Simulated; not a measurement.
Single-point calculation of PtS2

System: PtS2 (P-3m1, 3 atoms in the cell).
Method: DFT, PBE, plane waves, PAW, Ueff = 5 eV on Pt d, no spin polarisation.

The structure derives from an entry of the Crystallography Open Database. Figures and captions count atoms from 1; the log counts them from 0 in places.

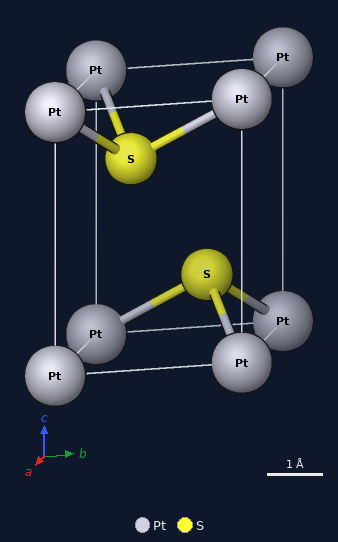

Fig. 1: The structure (ball-and-stick view of the cell of the calculation, seen slightly off an axis). An atom can appear more than once, as a periodic image.

## The input
```yaml
crystal:
  lattice:
    - [3.581731651193, 1.089067416753e-10, -7.053444954771e-19]
    - [-1.790865825691, 3.101870599417, 1.410688991028e-18]
    - [-1.003073597251e-18, 1.73737443417e-18, 4.930968873226]
  atoms:
    - { symbol: Pt, position: [-7.924353396228e-35, 6.799490154611e-35, -1.434471372432e-20] }
    - { symbol: S, position: [0.3333333333333, 0.6666666666667, 0.2458755320479] }
    - { symbol: S, position: [0.6666666666667, 0.3333333333333, 0.7541244679521] }
basis:
  ecutwfc: 420
  ecutrho_ratio: 4
kpoints:
  mp_grid: { grid: [8, 8, 6] }
hamiltonian:
  xc: pbe
  hubbard: { sites: [{ species: Pt, l: d, u_eff: 5.0 }], double_counting: fll }
scf:
  occupations: { method: gaussian, width: 0.05 }
output:
  forces: true
  stress: true
```

Machine: 4 threads of Arm Neoverse N1, 24 GiB of memory available, shared host.

Command:
```bash
dft run input.yaml --threads 4 --pin off --max-ram 8192MiB --backend cpu --events-out ev --progress --plain --runs-dir out
```

## Log
```
Pt: projections on atomic orbitals take those of the free atom [Kr 4d10 4f14] 5s2 5p6 5d9 6s1, of charge +0.00 (hamiltonian.pseudopotentials.projection_atoms); the dataset's partial waves leave at most 9.1e-5 of an orbital's norm unspanned inside its sphere
S: projections on atomic orbitals take those of the free atom [Ne] 3s2 3p4, of charge +0.00 (hamiltonian.pseudopotentials.projection_atoms); the dataset's partial waves leave at most 1.6e-7 of an orbital's norm unspanned inside its sphere
Engine: dft, aarch64-unknown-linux-gnu
Pseudopotentials: kind: paw
Pseudopotential: Pt, paw, valence charge 18, recommended cutoff 420 eV (normal), Pt.paw
Pseudopotential: S, paw, valence charge 6, recommended cutoff 420 eV (normal), S.paw
Functional definition: PBE
  parameter kappa = 0.804
  parameter beta = 0.06672455060314922
  exchange = pbe_x(kappa = kappa, mu = beta*pi^2/3)
  correlation = pbe_c(beta = beta)
Crystal: 3 atoms, lattice volume = 54.783 Å³
Basis set: ecut = 420 eV, 1055 PW (Γ), exchange–correlation on 48×48×72 points (8 copies of the dense FFT grid, shifted against one another)
Bands: 19, of which v1, the nominal top of the filled ones, is band 15 counted from 1 (14 counted from 0)
Symmetry: 12 space group operations
Space group: P-3m1 (ITA 164), of the structure as read, at distance tolerance 3.8e-5 Å
k-points: 50 of 384
Non-local potential: Pt, projectors of the file, l = 0: 3, l = 1: 2, l = 2: 2, l = 3: 1
Non-local potential: S, projectors of the file, l = 0: 2, l = 1: 2, l = 2: 2
PAW form: soft (Blöchl's): semilocal exchange-correlation on the pseudo side does not see the compensation charge
PAW one-centre angular grid: Pt, 590 points (default); XC on 64 Gauss nodes
PAW one-centre angular grid: S, 110 points (default); XC on 64 Gauss nodes
Initial density: superposition of atomic densities (chi_scale 0.1, normalization cell, long waves of neutral atoms under a Hubbard term (reshape's long-wave potential 0.01 eV rms, cloud 2.41 Å wide))
Initial wavefunctions: pseudopotential atomic-orbital guess
Functional: x = pbe(κ = 0.804, μ = 0.2195149727645171), c = pbe(β = 0.06672455060314922)
iter 1 solved again at ethr=2.17e-3 eV; its pass at ethr=3.10e-3 eV (dr2=6.51e-1 eV) is discarded
SCF iter   1: F=—  HF=-14325.423655 eV  |F-HF|=—  |Δ(HF+E_count)|=         —  Δρ=5.29e-2  dr2=6.53e-1  ethr=2.17e-3  ⟨swp⟩=1.0  Hψ=5926  notcnv=0
preconditioner: auto → Resta (q_TF=auto, 2.468 Å⁻¹)  ε∞=6.6  [insulator: Δε(μ)=0.427 eV  Ē_g=9.942 eV  σ=0.050 eV  W_gap=1.00  n_scr=20 (ndim 8)  ℏωp=23.5 eV  f_vac=0.002  D(μ)=0.00/eV (n_scr^D=0)  ε∞_Penn≈6.6]
SCF iter   2: F=—  HF=-14325.645162 eV  |F-HF|=—  |Δ(HF+E_count)|=   2.22e-1  Δρ=2.89e-2  dr2=1.58e-1  ethr=2.17e-3  ⟨swp⟩=2.7  Hψ=1508  notcnv=0
SCF iter   3: F=—  HF=-14325.751347 eV  |F-HF|=—  |Δ(HF+E_count)|=   1.06e-1  Δρ=7.93e-3  dr2=3.01e-2  ethr=5.26e-4  ⟨swp⟩=2.0  Hψ=1548  notcnv=0
SCF iter   4: F=—  HF=-14325.750285 eV  |F-HF|=—  |Δ(HF+E_count)|=   1.06e-3  Δρ=1.32e-3  dr2=1.01e-3  ethr=1.00e-4  ⟨swp⟩=2.0  Hψ=1600  notcnv=0
SCF iter   5: F=—  HF=-14325.751066 eV  |F-HF|=—  |Δ(HF+E_count)|=   7.81e-4  Δρ=3.21e-4  dr2=9.11e-5  ethr=3.37e-6  ⟨swp⟩=2.1  Hψ=1473  notcnv=0
SCF iter   6: F=—  HF=-14325.751159 eV  |F-HF|=—  |Δ(HF+E_count)|=   9.27e-5  Δρ=5.67e-5  dr2=1.31e-6  ethr=3.04e-7  ⟨swp⟩=2.0  Hψ=1498  notcnv=0
SCF iter   7: F=-14325.751162 eV  HF=-14325.751162 eV  |F-HF|=1.18e-7  |Δ(HF+E_count)|=   3.05e-6  Δρ=1.23e-5  dr2=8.67e-8  ethr=3.33e-10  ⟨swp⟩=5.0  Hψ=3603  notcnv=0
SCF 1 converged in 7 iterations: F = -14325.751162 eV  dr2 = 8.67e-8
  greatest PAW one-centre occupation: 1.000 electrons in one spin orbital (limit 2), on the Pt atom at site 0 (counted from 0), in its partial waves of l = 0
SCF converged after 7 iterations
Free energy (F): -14325.751162 eV
Harris-Foulkes:  -14325.751162 eV  (|F-HF|=1.18e-7)
Internal energy: -14325.751162 eV  (E = F + TS)
E sigma→0 (E₀):  -14325.751162 eV
Fermi energy:    11.240009 eV
--- Per-component energies (eV) ---
  E_band       = -324.087418
  E_kinetic    = 851.898798
  E_local      = -2991.176814  (includes V_loc(G=0)·N_el)
  E_nonlocal   = 256.273292
  E_hartree    = 1176.129209
  E_xc         = -456.099411
  E_vxc        = -477.924854  (∫ρ·V_xc dr)
  E_hubbard    = 2.338911  (on-site DFT+U / exact-exchange correction)
  E_vhub       = -17.087086  (the Hubbard potential's part of the band-sum identity)
  E_paw        = -10654.402009  (= ΣΔE_a)
  E_vpaw       = -298.336613  (= ΣTr[D̂ρ^β])
  E_aug_tail   = 0.000193  (compensation charges beyond the density's cutoff)
  E_ewald      = -2510.713331
  E_smearing   = -0.000000  (= −TS)
  E_closure    = -0.000000  (closes the sum)
  Σ components = -14325.751162   (vs F -14325.751162, Δ=0.00e0)
--- Forces (eV/Å), atoms counted from 1 ---
  atom   1  Pt     0.00000000    -0.00000000     0.00000000
  atom   2  S      0.00000000    -0.00000000     0.16279980
  atom   3  S     -0.00000000     0.00000000    -0.16279980
  max |Σ_I F_I| component: 2.59e-31 eV/Å
--- Stress (GPa, compression-positive) ---
        3.345513       0.000000      -0.000000
        0.000000       3.345513      -0.000000
       -0.000000      -0.000000       3.319213
  P = ⅓ Tr σ = 3.3367 GPa (33.367 kbar)
Occupation matrices written to [file]
```

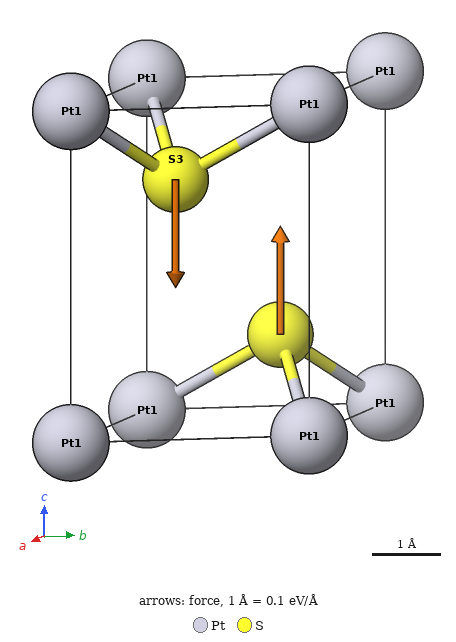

Fig. 2: Forces on the atoms as orange arrows (ball-and-stick view of the cell of the calculation, seen slightly off an axis; atoms are numbered from 1 in the order of the input). The largest act on S2, S3 (0.16 eV/Å). The geometry is not a stationary point of this energy.

## Key numbers

| quantity | value |
| --- | --- |
| outcome | converged |
| space group (tolerance 0.01 Å) | P-3m1 (164) |
| electrons treated | 30 |
| free energy | −14325.7512 eV |
| Fermi energy | 11.240 eV |
| pressure | 3.34 GPa |
| largest force (length of the vector) | 0.163 eV/Å |
| wall time | 2 s (CPU time 7.1 s) |
| peak memory | 0.38 GiB |

## Remarks

Settings chosen away from the usual ones: hamiltonian.hubbard = {"sites": [{"species": "Pt", "l": "d", "u_eff": 5.0}], "double_counting": "fll"}. Spin–orbit coupling is left out, which matters for Pt.
